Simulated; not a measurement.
# Monolayer BiBrO: surface electronic structure, part 4 of 4

Aim: the bands that angle-resolved photoemission would see on monolayer BiBrO, and the vacuum level.

DFT, r2SCAN, plane-wave PAW, default files, scalar-relativistic (the session's first sound run).

So far, gap on the k-mesh (eV): step 2 (the crystal that the slab is cut from) 2.55.

**6. Constant-energy maps**

This step: DFT, r2SCAN, plane-wave PAW, default files, scalar-relativistic.

Analysers record intensity over the zone at fixed energy, so the same weights are taken on a square grid of wave vectors.

File input.yaml:

```yaml
crystal:
  lattice:
    - [3.916, 0.0, 0.0]
    - [0.0, 3.916, 0.0]
    - [0.0, 0.0, 20.605438]
  atoms:
    - { symbol: Br, position: [0.5, 0.0, 0.6376816246] }
    - { symbol: Bi, position: [0.0, 0.5, 0.5605359807] }
    - { symbol: O, position: [0.5, 0.5, 0.5] }
    - { symbol: O, position: [0.0, 0.0, 0.5] }
    - { symbol: Bi, position: [0.5, 0.0, 0.4394640193] }
    - { symbol: Br, position: [0.0, 0.5, 0.3623183754] }
kpoints:
  mp_grid: { grid: [8, 8, 1] }
scf:
  occupations: { method: fermi_dirac, width: 0.02 }
  n_extra_bands: 9
hamiltonian:
  xc: r2scan
  pseudopotentials: { kind: paw }
output:
  forces: true
  write_potential: true
  volumetric_format: []
  eigenstates:
    kpoints:
      - [0.3798655, 0.3798655, 0.0]
      - [0.4573823, 0.3798655, 0.0]
      - [-0.4651009, 0.3798655, 0.0]
      - [-0.3875841, 0.3798655, 0.0]
      - [-0.3100673, 0.3798655, 0.0]
      - [-0.2325504, 0.3798655, 0.0]
      # [... 37 more points ...]
      - [0.0, -0.0775168, 0.0]
      - [0.0, 0.0, 0.0]
    e_range: [-3.0, 1.5]
    unfold:
      supercell_matrix: [[1, 0, 0], [0, 1, 0], [0, 0, 1]]
      layers:
        axis: 3
        edges: [0.168195, 0.446932, 0.447032, 0.552967, 0.553067, 0.831805]
```

Started as:

```console
$ dft run input.yaml --threads 2 --pin off --max-ram 4096MiB --backend cpu --events-out ev --progress --plain --runs-dir out
```

Numbers of over 12 decimals in the logs are rounded to 6 here.

The log of the run:

```text
[...]
Crystal: 6 atoms, lattice volume = 315.986 Å³
Basis set: ecut = 500 eV, 7979 PW (Γ), exchange–correlation on 120×120×640 points (64 copies of the dense FFT grid, shifted against one another)
Bands: 37, of which v1, the nominal top of the filled ones, is band 28 counted from 1 (27 counted from 0)
Symmetry: 16 space group operations
[...]
k-points: 15 of 64
[...]
SCF iter   1: F=—  HF=-31547.096495 eV  |F-HF|=—  |Δ(HF+E_count)|=         —  Δρ=4.05e-3  dr2=6.06e-2  dr2_τ=1.23e-1  ethr=1.77e-3  ⟨swp⟩=10.5  Hψ=3068  notcnv=0  defer=4
[...]
SCF iter   8: F=-31547.170357 eV  HF=-31547.170357 eV  |F-HF|=4.24e-9  |Δ(HF+E_count)|=   2.51e-8  Δρ=1.48e-6  dr2=3.89e-9  dr2_τ=2.94e-10  ethr=1.79e-10  ⟨swp⟩=20.0  Hψ=5485  notcnv=0
SCF 1 converged in 8 iterations: F = -31547.170357 eV  dr2 = 3.89e-9
[...]
SCF converged after 8 iterations
Free energy (F): -31547.170357 eV
[...]
Internal energy: -31547.170357 eV  (E = F + TS)
E sigma→0 (E₀):  -31547.170357 eV
Fermi energy:    -0.377993 eV
[...]
--- Forces (eV/Å), atoms counted from 1 ---
  atom   1  Br     0.00000000     0.00000000     0.03530374
  atom   2  Bi     0.00000000     0.00000000     0.01570880
  atom   3  O      0.00000000     0.00000000     0.00000000
  atom   4  O      0.00000000     0.00000000    -0.00000000
  atom   5  Bi     0.00000000     0.00000000    -0.01570880
  atom   6  Br    -0.00000000     0.00000000    -0.03530374
  max |Σ_I F_I| component: 6.94e-18 eV/Å
--- Band table (eV; the first three rows and the last of 15) ---
  k-point 0: bands = [... 24 lower, -2.5862, -2.4992, -2.3392, -2.3392, 1.0279, 1.5423, 3.6884, 3.6884, ... 5 higher]
  k-point 1: bands = [... 24 lower, -2.5357, -2.3034, -2.2146, -2.2034, 1.5714, 1.9726, 3.4601, 3.6624, ... 5 higher]
  k-point 2: bands = [... 24 lower, -2.3917, -2.2141, -2.0179, -1.9560, 2.6747, 2.8885, 3.1987, 3.6018, ... 5 higher]
  k-point 14: bands = [... 24 lower, -2.7649, -2.7649, -2.4624, -2.4624, 2.4349, 2.4349, 4.0031, 4.0031, ... 5 higher]
```

Wall time 31 s (2 threads of Arm Neoverse V2, shared host); peak memory 1.2 GiB.

Numbers from this step:

```
free energy                                                         : -31547.1704 eV
Fermi energy                                                        : -0.3780 eV
gap on the k-mesh                                                   : 2.846 eV
ionisation potential, upper face                                    : 7.586 eV
upper vacuum level less the lowest empty level (Kohn–Sham affinity) : 4.740 eV
ionisation potential, lower face                                    : 7.586 eV
```

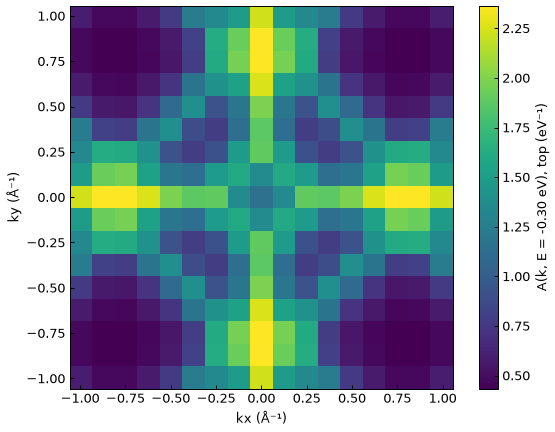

A(k, E = -0.30 eV), top over kx and ky. Zero: valence-band maximum; centre [0, 0, 0]; axes [1, 0, 0], [0, 1, 0].

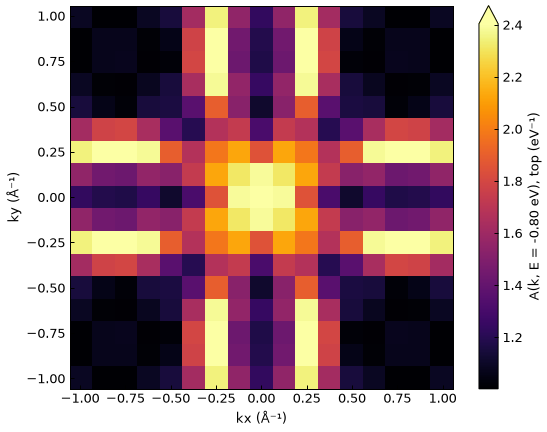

A(k, E = -0.80 eV), top over kx and ky. Zero: valence-band maximum; centre [0, 0, 0]; axes [1, 0, 0], [0, 1, 0].

Levels are drawn here with a half width of 0.2 eV, so heights of A(k,E) don't compare between steps with other widths.

In the map at -0.30 eV the intensity peaks 0.75 Å⁻¹ from the map's centre (the map runs past the first zone), and 72 % of the points pass 30 % of that peak; the grid step of 0.12 Å⁻¹ is coarse against sharp contours.

**7. Spin texture**

This step: DFT, r2SCAN, plane-wave PAW, default files, with spin-orbit coupling.

Spinor states on a small grid round the zone centre. With an inversion centre and no moments every level is a pair of opposite spins, so no net spin is expected.

File input.yaml:

```yaml
crystal:
  lattice:
    - [3.916, 0.0, 0.0]
    - [0.0, 3.916, 0.0]
    - [0.0, 0.0, 20.605438]
  atoms:
    - { symbol: Br, position: [0.5, 0.0, 0.6376816246] }
    - { symbol: Bi, position: [0.0, 0.5, 0.5605359807] }
    - { symbol: O, position: [0.5, 0.5, 0.5] }
    - { symbol: O, position: [0.0, 0.0, 0.5] }
    - { symbol: Bi, position: [0.5, 0.0, 0.4394640193] }
    - { symbol: Br, position: [0.0, 0.5, 0.3623183754] }
kpoints:
  mp_grid: { grid: [8, 8, 1] }
  band_path:
    path:
      - [-0.2493003, -0.2493003, 0.0]
      - [-0.1869752, -0.2493003, 0.0]
      - [-0.1246502, -0.2493003, 0.0]
      - [-0.0623251, -0.2493003, 0.0]
      - [0.0, -0.2493003, 0.0]
      - [0.0623251, -0.2493003, 0.0]
      # [... 73 more points ...]
      - [0.1869752, 0.2493003, 0.0]
      - [0.2493003, 0.2493003, 0.0]
    npoints: 1
scf:
  occupations: { method: fermi_dirac, width: 0.02 }
  n_extra_bands: 18
hamiltonian:
  xc: r2scan
  pseudopotentials: { kind: paw_fr }
output:
  forces: true
  write_potential: true
  volumetric_format: []
  fatbands: true
magnetization:
  noncollinear: true
  spin_orbit: true
```

The log of the run:

```text
[...]
Crystal: 6 atoms, lattice volume = 315.986 Å³
Basis set: ecut = 500 eV, 7979 PW (Γ), exchange–correlation on 120×120×640 points (64 copies of the dense FFT grid, shifted against one another)
Bands: 74, of which v1, the nominal top of the filled ones, is band 56 counted from 1 (55 counted from 0)
Symmetry: 16 space group operations + 16 with time reversal
[...]
k-points: 15 of 64
Projection manifold: j_resolved (fully-relativistic pseudo-atomic orbitals)
[...]
SCF iter   1: F=—  HF=-31475.677680 eV  |F-HF|=—  |Δ(HF+E_count)|=         —  Δρ=6.44e-2  dr2=1.59e1  dr2_τ=2.76e-1  dr2_m=0.00e0 (ungated)  ethr=3.10e-3  |M|=0.00e0 ∫|m|=0.00e0 μB  |m|>n=0.0e0 m-floor=0.0e0 τ_xc=0.0e0  β_m=0.30  ⟨swp⟩=7.8  Hψ=2891  notcnv=0  defer=86
[...]
SCF iter  10: F=-31471.983417 eV  HF=-31471.983417 eV  |F-HF|=2.85e-9  |Δ(HF+E_count)|=   4.03e-8  Δρ=1.01e-6  dr2=4.05e-9  dr2_τ=7.07e-11  dr2_m=0.00e0 (ungated)  ethr=1.79e-10  |M|=0.00e0 ∫|m|=0.00e0 μB  |m|>n=0.0e0 m-floor=0.0e0 τ_xc=0.0e0  ⟨swp⟩=25.9  Hψ=5888  notcnv=0
SCF 1 converged in 10 iterations: F = -31471.983417 eV  dr2 = 4.05e-9
[...]
SCF converged after 10 iterations
Magnetization: |M| = 0.0000 μB,  M = (+0.0000, +0.0000, +0.0000) μB
Absolute magnetization: 0.0000 μB (∫|m|)
  site 0: m = (+0.0000, +0.0000, +0.0000) μB, |m| = 0.0000 μB  (R = 1.32 Å)
  site 1: m = (+0.0000, +0.0000, +0.0000) μB, |m| = 0.0000 μB  (R = 0.96 Å)
  site 2: m = (+0.0000, +0.0000, +0.0000) μB, |m| = 0.0000 μB  (R = 0.96 Å)
  site 3: m = (+0.0000, +0.0000, +0.0000) μB, |m| = 0.0000 μB  (R = 0.96 Å)
  site 4: m = (+0.0000, +0.0000, +0.0000) μB, |m| = 0.0000 μB  (R = 0.96 Å)
  site 5: m = (+0.0000, +0.0000, +0.0000) μB, |m| = 0.0000 μB  (R = 1.32 Å)
Free energy (F): -31471.983417 eV
[...]
Internal energy: -31471.983417 eV  (E = F + TS)
E sigma→0 (E₀):  -31471.983417 eV
Fermi energy:    -0.520195 eV
[...]
--- Forces (eV/Å), atoms counted from 1 ---
  atom   1  Br    -0.00000000     0.00000000     0.03289492
  atom   2  Bi     0.00000000     0.00000000     0.13880148
  atom   3  O     -0.00000000     0.00000000     0.00000000
  atom   4  O      0.00000000     0.00000000    -0.00000000
  atom   5  Bi    -0.00000000     0.00000000    -0.13880148
  atom   6  Br     0.00000000     0.00000000    -0.03289492
  max |Σ_I F_I| component: 3.47e-17 eV/Å
--- Band table (eV; the first three rows and the last of 15) ---
  k-point 0: bands = [... 52 lower, -2.3097, -2.3097, -2.1814, -2.1814, 0.6884, 0.6884, 0.8867, 0.8867, ... 14 higher]
  k-point 1: bands = [... 52 lower, -2.1296, -2.1296, -2.1104, -2.1104, 1.1267, 1.1267, 1.2361, 1.2361, ... 14 higher]
  k-point 2: bands = [... 52 lower, -1.9753, -1.9753, -1.9017, -1.9017, 1.6459, 1.6459, 2.0300, 2.0300, ... 14 higher]
  k-point 14: bands = [... 52 lower, -2.4542, -2.4542, -2.4542, -2.4542, 1.9398, 1.9398, 1.9398, 1.9398, ... 14 higher]
```

Elapsed: 9.1 min, on 2 threads; peak memory 3 GiB.

Numbers from this step:

```
free energy                                                         : -31471.9834 eV
Fermi energy                                                        : -0.5202 eV
gap on the k-mesh                                                   : 2.465 eV
ionisation potential, upper face                                    : 7.527 eV
upper vacuum level less the lowest empty level (Kohn–Sham affinity) : 5.063 eV
ionisation potential, lower face                                    : 7.527 eV
```

The spin that the program lists for each member of a degenerate pair is arbitrary, and the pair's sum vanishes, so no texture is drawn.

**8. Other settings: scf.lower_state_search = "light" and basis.xc_grid = 3**

This step: DFT, r2SCAN, plane-wave PAW, default files, scalar-relativistic; changed: scf.lower_state_search = "light", basis.xc_grid = 3.

Some settings are changed to see whether the read-outs move.

File input.yaml:

```yaml
crystal:
  lattice:
    - [3.916, 0.0, 0.0]
    - [0.0, 3.916, 0.0]
    - [0.0, 0.0, 20.605438]
  atoms:
    - { symbol: Br, position: [0.5, 0.0, 0.6376816246] }
    - { symbol: Bi, position: [0.0, 0.5, 0.5605359807] }
    - { symbol: O, position: [0.5, 0.5, 0.5] }
    - { symbol: O, position: [0.0, 0.0, 0.5] }
    - { symbol: Bi, position: [0.5, 0.0, 0.4394640193] }
    - { symbol: Br, position: [0.0, 0.5, 0.3623183754] }
kpoints:
  mp_grid: { grid: [8, 8, 1] }
scf:
  occupations: { method: fermi_dirac, width: 0.02 }
  n_extra_bands: 9
  lower_state_search: light
hamiltonian:
  xc: r2scan
  pseudopotentials: { kind: paw }
output:
  forces: true
  write_potential: true
  volumetric_format: []
  dos:
    projected: true
    de: 0.05
    e_range: [-30, 12]
    method: { smearing: { sigma: 0.12, scheme: gaussian } }
basis:
  xc_grid: 3
```

The log of the run:

```text
[...]
Crystal: 6 atoms, lattice volume = 315.986 Å³
Basis set: ecut = 500 eV, 7979 PW (Γ), exchange–correlation on 90×90×480 points (27 copies of the dense FFT grid, shifted against one another)
Bands: 37, of which v1, the nominal top of the filled ones, is band 28 counted from 1 (27 counted from 0)
Symmetry: 16 space group operations
[...]
k-points: 15 of 64
[...]
SCF iter   1: F=—  HF=-31547.096507 eV  |F-HF|=—  |Δ(HF+E_count)|=         —  Δρ=4.05e-3  dr2=6.06e-2  dr2_τ=1.23e-1  ethr=1.77e-3  ⟨swp⟩=10.5  Hψ=3068  notcnv=0  defer=4
[...]
SCF iter   8: F=-31547.170369 eV  HF=-31547.170369 eV  |F-HF|=4.51e-9  |Δ(HF+E_count)|=   2.28e-8  Δρ=1.62e-6  dr2=4.45e-9  dr2_τ=3.35e-10  ethr=1.79e-10  ⟨swp⟩=19.8  Hψ=5492  notcnv=0
SCF 1 converged in 8 iterations: F = -31547.170369 eV  dr2 = 4.45e-9
[...]
SCF converged after 8 iterations
Free energy (F): -31547.170369 eV
[...]
Internal energy: -31547.170369 eV  (E = F + TS)
E sigma→0 (E₀):  -31547.170369 eV
Fermi energy:    -0.378001 eV
[...]
--- Forces (eV/Å), atoms counted from 1 ---
  atom   1  Br     0.00000000     0.00000000     0.03530217
  atom   2  Bi     0.00000000     0.00000000     0.01572471
  atom   3  O      0.00000000     0.00000000     0.00000000
  atom   4  O      0.00000000     0.00000000    -0.00000000
  atom   5  Bi     0.00000000     0.00000000    -0.01572471
  atom   6  Br    -0.00000000     0.00000000    -0.03530217
  max |Σ_I F_I| component: 2.78e-17 eV/Å
--- Band table (eV; the first three rows and the last of 15) ---
  k-point 0: bands = [... 24 lower, -2.5862, -2.4992, -2.3392, -2.3392, 1.0279, 1.5423, 3.6884, 3.6884, ... 5 higher]
  k-point 1: bands = [... 24 lower, -2.5357, -2.3034, -2.2146, -2.2034, 1.5714, 1.9726, 3.4601, 3.6624, ... 5 higher]
  k-point 2: bands = [... 24 lower, -2.3917, -2.2141, -2.0179, -1.9560, 2.6747, 2.8885, 3.1987, 3.6018, ... 5 higher]
  k-point 14: bands = [... 24 lower, -2.7649, -2.7649, -2.4624, -2.4624, 2.4349, 2.4349, 4.0031, 4.0031, ... 5 higher]
```

It took 11 s on 2 threads; peak memory 0.84 GiB; 21 s of CPU time.

Numbers from this step:

```
free energy                                                         : -31547.1704 eV
Fermi energy                                                        : -0.3780 eV
gap on the k-mesh                                                   : 2.846 eV
ionisation potential, upper face                                    : 7.586 eV
upper vacuum level less the lowest empty level (Kohn–Sham affinity) : 4.740 eV
ionisation potential, lower face                                    : 7.586 eV
```

The two runs compared:

```
              quantity  this run  base run  difference
gap on the k-mesh (eV)    2.8458    2.8458     -7.1e-6
```

The ionisation potential, upper vacuum level less the lowest empty level (Kohn–Sham affinity) and gap on the k-mesh move by 0.00 eV at most against the base run, so this change doesn't matter for them.

**9. Summary of results**

```yaml
ionisation_potential: 7.59 eV
electron_affinity_kohn_sham: 4.74 eV
```

The valence top of monolayer BiBrO lies 7.59 eV below the vacuum and the lowest empty level 4.74 eV without spin–orbit coupling (7.53 and 5.06 eV with it). The gap on the path is indirect, from a point between Γ and X to Γ; with spin–orbit coupling it is indirect, from a point between M and Γ to Γ, 2.46 eV. The scalar-relativistic gap is 0.29 eV wider than in the crystal as given, the usual direction, since the bands that disperse along the stacking narrow in few sheets; relaxation of the sheet may add to it. At 21.2 eV the valence spectrum has its highest listed peaks within 10.8 eV at 0.7 eV (Br 4p), 2.1 eV (O 2p), 2.9 eV (O 2p) and 4.6 eV (O 2p). At 1486.7 eV the valence spectrum has its highest listed peak within 13 eV at 0.7 eV (Br 4p), and the deeper Bi 5d line at 22.6 eV is higher still (without the spin–orbit splitting that a measurement shows). The shell named is the one with most of the intensity, cross sections included, not always the one with most states there. With spin-orbit coupling on, the ionisation potential moves from 7.59 to 7.53 eV. The in-plane lattice is the parent's, not this functional's own, and band edges are sensitive to such strain. Semilocal functionals put filled localised shells such as Bi 5d too near the top of the filled states. The affinity uses the Kohn–Sham gap, which is too small, so the true affinity is lower and the true ionisation potential usually higher.

[Logs are printed without paths, hosts, clocks, repeated set-up lines and the standing remarks that a program may print on its own settings, such as how far it seeks lower states.]

[Hosts, paths, dates, database ids (printed as entryN), source tags and the programs' standing remarks are cut or masked in the printed files.]

[Maps of the electrostatic potential energy from the program leave out the sawtooth potential of an applied field or a dipole correction, so their vacuum need not be flat; work functions include it.]
